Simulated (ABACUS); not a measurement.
MnSe: band-structure run (part 1 of 2)

MnSe (F-43m, 2 atoms in the cell), computed with Kohn-Sham DFT of a periodic cell, PBE, spin-orbit coupling, PseudoDojo NC FR 0.4 PBE standard, spin-polarised (ABACUS 3.10.1).

The structure derives from an entry of the Crystallography Open Database. It belongs to a series of runs on one base structure; here: bands on the converged density.

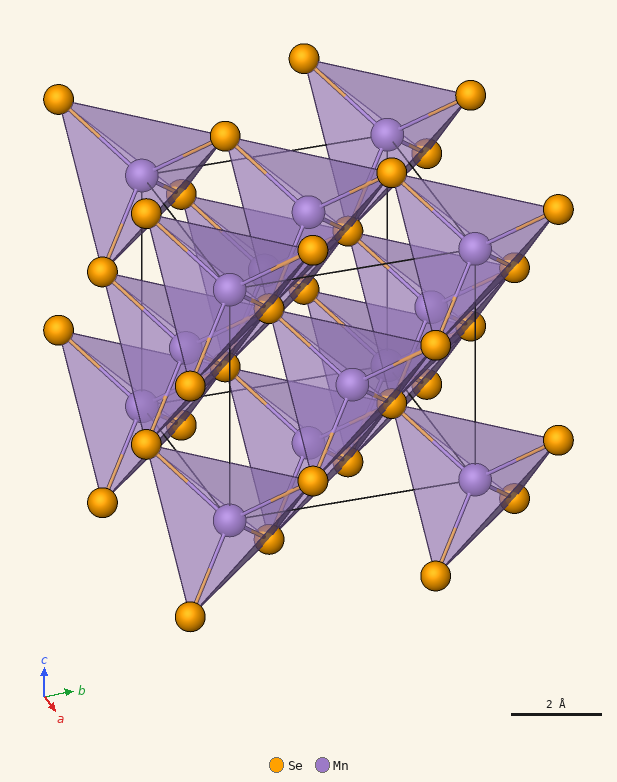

Figure 1. The structure as given in the input (polyhedral view of the cell 4 times as large as that of the calculation, set on its symmetry axes, seen at an oblique angle; polyhedra are completed across the faces of the cell).

## Key numbers

```tsv
quantity	value
outcome	converged
space group (tolerance 0.01 Å)	F-43m (216)
electrons treated	31
Fermi energy of the self-consistent step	8.724 eV
integrated absolute moment	4.95 μB
hardware	4 threads of Intel Xeon (Sapphire Rapids), 16 GiB of memory available, shared host
```

## Notes

Points of doubt noted for this run: home made orbitals.

## The input
```
INPUT_PARAMETERS
suffix              MnSe
calculation         nscf
basis_type          lcao
pseudo_dir          ./
orbital_dir         ./
symmetry            -1
dft_functional      pbe
ecutwfc             100.0
pseudo_rcut         10
nspin               4
nbands              56
ks_solver           genelpa
smearing_method     fd
smearing_sigma      0.00367493
scf_thr             1e-07
scf_nmax            100
mixing_type         broyden
mixing_beta         0.4
noncolin            0
lspinorb            1
init_chg            file
out_band            1
```

## File STRU
```
ATOMIC_SPECIES
Se 78.9710 Se.upf
Mn 54.9380 Mn.upf

NUMERICAL_ORBITAL
Se_confined-atom_7au_2s2p2d.orb
Mn_confined-atom_7au_3s2p2d1f.orb

LATTICE_CONSTANT
1.8897261246

LATTICE_VECTORS
0.0000000000 2.9100000000 2.9100000000
2.9100000000 0.0000000000 2.9100000000
2.9100000000 2.9100000000 0.0000000000

ATOMIC_POSITIONS
Direct

Se
0.0
1
0.7500000000 0.7500000000 0.7500000000 1 1 1 mag 0 0 0

Mn
0.0
1
0.0000000000 0.0000000000 0.0000000000 1 1 1 mag 0 0 4
```

## File KPT
```
K_POINTS
12
Line
0.00000000 0.00000000 0.00000000 10 // G
0.50000000 0.00000000 0.50000000 10 // X
0.50000000 0.25000000 0.75000000 10 // W
0.37500000 0.37500000 0.75000000 10 // K
0.00000000 0.00000000 0.00000000 10 // G
0.50000000 0.50000000 0.50000000 10 // L
0.62500000 0.25000000 0.62500000 10 // U
0.50000000 0.25000000 0.75000000 10 // W
0.50000000 0.50000000 0.50000000 10 // L
0.37500000 0.37500000 0.75000000 1 // K
0.62500000 0.25000000 0.62500000 10 // U
0.50000000 0.00000000 0.50000000 1 // X
```

Launch command:
```bash
OMP_NUM_THREADS=1 mpirun -np 4 abacus > log
```

## The program's output
```
ABACUS v3.10.1

               Atomic-orbital Based Ab-initio Computation at UStc

 ------------------------------------------------------------------------------------

 READING GENERAL INFORMATION
                           global_out_dir = OUT.MnSe/
                           global_in_card = INPUT
                               pseudo_dir = ./
                              orbital_dir = ./
                                    DSIZE = 4
                                    GSIZE = 1

 READING UNITCELL INFORMATION
                                    ntype = 2
                  lattice constant (Bohr) = 1.88973
              lattice constant (Angstrom) = 1

 READING ATOM TYPE 1
                               atom label = Se
                      L=0, number of zeta = 2
                      L=1, number of zeta = 2
                      L=2, number of zeta = 2
             number of atom for this type = 1
               magnetization of element 1 = [ 0, 0, 0 ]

 READING ATOM TYPE 2
                               atom label = Mn
                      L=0, number of zeta = 3
                      L=1, number of zeta = 2
                      L=2, number of zeta = 2
                      L=3, number of zeta = 1
             number of atom for this type = 1
               magnetization of element 2 = [ 0, 0, 4 ]

                        TOTAL ATOM NUMBER = 2
DIRECT COORDINATES
    atom                   x                   y                   z     mag                  vx                  vy                  vz
taud_Se1            0.7500000000        0.7500000000        0.7500000000  0.0000        0.0000000000        0.0000000000        0.0000000000
taud_Mn1            0.0000000000        0.0000000000        0.0000000000  4.0000        0.0000000000        0.0000000000        0.0000000000

                          Volume (Bohr^3) = 332.587
                             Volume (A^3) = 49.2843

 Lattice vectors: (Cartesian coordinate: in unit of a_0)
                   +0               +2.91               +2.91
                +2.91                  +0               +2.91
                +2.91               +2.91                  +0
 Reciprocal vectors: (Cartesian coordinate: in unit of 2 pi/a_0)
            -0.171821           +0.171821           +0.171821
            +0.171821           -0.171821           +0.171821
            +0.171821           +0.171821           -0.171821
 The esolver type has been set to : ksdft_lcao

                PAO radial cut off (Bohr) = 10

 Read in pseudopotential file is Se.upf
                     pseudopotential type = NC
          exchange-correlation functional = PBE
                 nonlocal core correction = 1
                        valence electrons = 16
                                     lmax = 2
                           number of zeta = 5
                     number of projectors = 10
                           L of projector = 0
                           L of projector = 0
                           L of projector = 1
                           L of projector = 1
                           L of projector = 1
                           L of projector = 1
                           L of projector = 2
                           L of projector = 2
                           L of projector = 2
                           L of projector = 2
                PAO radial cut off (Bohr) = 10

 Read in pseudopotential file is Mn.upf
                     pseudopotential type = NC
          exchange-correlation functional = PBE
                 nonlocal core correction = 1
                        valence electrons = 15
                                     lmax = 2
                           number of zeta = 6
                     number of projectors = 10
                           L of projector = 0
                           L of projector = 0
                           L of projector = 1
                           L of projector = 1
                           L of projector = 1
                           L of projector = 1
                           L of projector = 2
                           L of projector = 2
                           L of projector = 2
                           L of projector = 2
     initial pseudo atomic orbital number = 38

 SETUP THE ELECTRONS NUMBER
            electron number of element Se = 16
      total electron number of element Se = 16
            electron number of element Mn = 15
      total electron number of element Mn = 15
            AUTOSET number of electrons:  = 31
                           occupied bands = 31
                                   NLOCAL = 88
                                   NBANDS = 56
                                   NBANDS = 56
                                   NLOCAL = 88

%%%%%%%%%%%%%%%%%%%%%%%%%%%%%%%%%%%%%%%%%%%%%%%%%%%%%%%%%%%%%%%%%%%%%%%%%%%%%%%%%%%%%%%%%%%%%%%%%%%%%%%%%%
 Warning: the number of valence electrons in pseudopotential > 6 for Se: [Ar] 3d10 4s2 4p4
 Warning: the number of valence electrons in pseudopotential > 7 for Mn: [Ar] 3d5 4s2
 Pseudopotentials with additional electrons can yield (more) accurate outcomes, but may be less efficient.
 If you're confident that your chosen pseudopotential is appropriate, you can safely ignore this warning.
%%%%%%%%%%%%%%%%%%%%%%%%%%%%%%%%%%%%%%%%%%%%%%%%%%%%%%%%%%%%%%%%%%%%%%%%%%%%%%%%%%%%%%%%%%%%%%%%%%%%%%%%%%

 SETUP THE PLANE WAVE BASIS
 energy cutoff for charge/potential (unit:Ry) = 400
            fft grid for charge/potential = [ 50, 50, 50 ]
                        fft grid division = [ 5, 5, 5 ]
        big fft grid for charge/potential = [ 10, 10, 10 ]
                                     nbxx = 300
                                     nrxx = 37500

 SETUP PLANE WAVES FOR CHARGE/POTENTIAL
                    number of plane waves = 44975
                         number of sticks = 1663

 PARALLEL PW FOR CHARGE/POTENTIAL
     PROC   COLUMNS(POT)             PW
        1            416          11245
        2            416          11245
        3            415          11242
        4            416          11243
 --------------- sum -------------------
        4           1663          44975
                            number of |g| = 410
                                  max |g| = 36.1356
                                  min |g| = 0.0885677

----------- Double Check Mixing Parameters Begin ------------
mixing_type: broyden
mixing_beta: 0.4
mixing_gg0: 1
mixing_gg0_min: 0.1
mixing_beta_mag: 1.6
mixing_gg0_mag: 0
mixing_ndim: 8
----------- Double Check Mixing Parameters End ------------

 SETUP K-POINTS
                                    nspin = 4
                                   nkstot = 102
K-POINTS DIRECT COORDINATES
 KPOINTS    DIRECT_X    DIRECT_Y    DIRECT_Z  WEIGHT
       1  0.00000000  0.00000000  0.00000000  1.0000
       2  0.05000000  0.00000000  0.05000000  1.0000
       3  0.10000000  0.00000000  0.10000000  1.0000
       4  0.15000000  0.00000000  0.15000000  1.0000
       5  0.20000000  0.00000000  0.20000000  1.0000
       6  0.25000000  0.00000000  0.25000000  1.0000
       7  0.30000000  0.00000000  0.30000000  1.0000
       8  0.35000000  0.00000000  0.35000000  1.0000
       9  0.40000000  0.00000000  0.40000000  1.0000
      10  0.45000000  0.00000000  0.45000000  1.0000
      11  0.50000000  0.00000000  0.50000000  1.0000
      12  0.50000000  0.02500000  0.52500000  1.0000
      13  0.50000000  0.05000000  0.55000000  1.0000
      14  0.50000000  0.07500000  0.57500000  1.0000
      15  0.50000000  0.10000000  0.60000000  1.0000
      16  0.50000000  0.12500000  0.62500000  1.0000
      17  0.50000000  0.15000000  0.65000000  1.0000
      18  0.50000000  0.17500000  0.67500000  1.0000
      19  0.50000000  0.20000000  0.70000000  1.0000
      20  0.50000000  0.22500000  0.72500000  1.0000
      21  0.50000000  0.25000000  0.75000000  1.0000
      22  0.48750000  0.26250000  0.75000000  1.0000
      23  0.47500000  0.27500000  0.75000000  1.0000
      24  0.46250000  0.28750000  0.75000000  1.0000
      25  0.45000000  0.30000000  0.75000000  1.0000
      26  0.43750000  0.31250000  0.75000000  1.0000
      27  0.42500000  0.32500000  0.75000000  1.0000
      28  0.41250000  0.33750000  0.75000000  1.0000
      29  0.40000000  0.35000000  0.75000000  1.0000
      30  0.38750000  0.36250000  0.75000000  1.0000
[... 72 further k points ...]

           k-point number in this process = 102
       minimum distributed K point number = 102

[... K-POINTS CARTESIAN COORDINATES: 102 rows ...]

[... K-POINTS DIRECT COORDINATES: 102 rows ...]

 SETUP PLANE WAVES FOR WAVE FUNCTIONS
     energy cutoff for wavefunc (unit:Ry) = 100
              fft grid for wave functions = [ 50, 50, 50 ]
                    number of plane waves = 6735
                         number of sticks = 475

 PARALLEL PW FOR WAVE FUNCTIONS
     PROC   COLUMNS(POT)             PW
        1            118           1684
        2            119           1683
        3            119           1684
        4            119           1684
 --------------- sum -------------------
        4            475           6735

 SET NONLOCAL PSEUDOPOTENTIAL PROJECTORS
 SET NONLOCAL PSEUDOPOTENTIAL PROJECTORS
 max number of nonlocal projetors among all species is 10

 -------------------------------------------
 NONSELF-CONSISTENT
 -------------------------------------------

 SETUP SEARCHING RADIUS FOR PROGRAM TO SEARCH ADJACENT ATOMS
                  longest orb rcut (Bohr) = 7
   longest nonlocal projector rcut (Bohr) = 1.94
                     search radius (Bohr) = 17.9
              searching radius is (Bohr)) = 17.9
         searching radius unit is (Bohr)) = 1.89
                         PeriodicBoundary = 1
                        Radius(unit:lat0) = 9.46
                                   glayer = [ 4, 4, 4 ]
                             glayer_minus = [ 3, 3, 3 ]

Find the coordinate range of the input atom(unit:lat0).
                                  min_tau = [ -17.5, -17.5, -17.5 ]
                                  max_tau = [ 21.8, 21.8, 21.8 ]
                                BoxNumber = [ 7, 7, 7 ]

 SETUP EXTENDED REAL SPACE GRID FOR GRID INTEGRATION
                          real space grid = [ 50, 50, 50 ]
                 big cell numbers in grid = [ 10, 10, 10 ]
             meshcell numbers in big cell = [ 5, 5, 5 ]
                        extended fft grid = [ 12, 12, 12 ]
                dimension of extened grid = [ 35, 35, 35 ]
                            UnitCellTotal = 125
              Atom number in sub-FFT-grid = 2
    Local orbitals number in sub-FFT-grid = 88
                                ParaV.nnr = 81208
                                 init_chg = file
 try to read charge from file
 Read in the charge density: OUT.MnSe//MnSe-CHARGE-DENSITY.restart

 LCAO ALGORITHM --------------- ION=   1  ELEC=   1--------------------------------
[... levels at 102 k points of this process ...]

total magnetism (Bohr mag/cell)	1.76823e-15	-2.83265e-16	4.94576
       absolute magnetism (Bohr mag/cell) = 4.94577

 Density error is 0.00000000000
----------------------------------------------------------
     Energy           Rydberg                 eV
----------------------------------------------------------
 E_KohnSham     -460.2924356665      -6262.5998713627
 E_KS(sigma->0) -460.2917945141      -6262.5911480373
 E_Harris       -460.2924356665      -6262.5998713627
 E_band         -53.1955385122       -723.7624319440
 E_one_elec     -292.5143792255      -3979.8623044001
 E_Hartree      152.9483874701       2080.9695695054
 E_xc           -85.2096682046       -1159.3370122725
 E_Ewald        -235.5154934017      -3204.3526775446
 E_entropy(-TS) -0.0012823047        -0.0174466509
 E_descf        0.0000000000         0.0000000000
 E_exx          0.0000000000         0.0000000000
 E_Fermi        0.6436070024         8.7567225057
----------------------------------------------------------

 charge density convergence is achieved
 final etot is -6262.5998714 eV
 EFERMI = 8.7567225057 eV
```
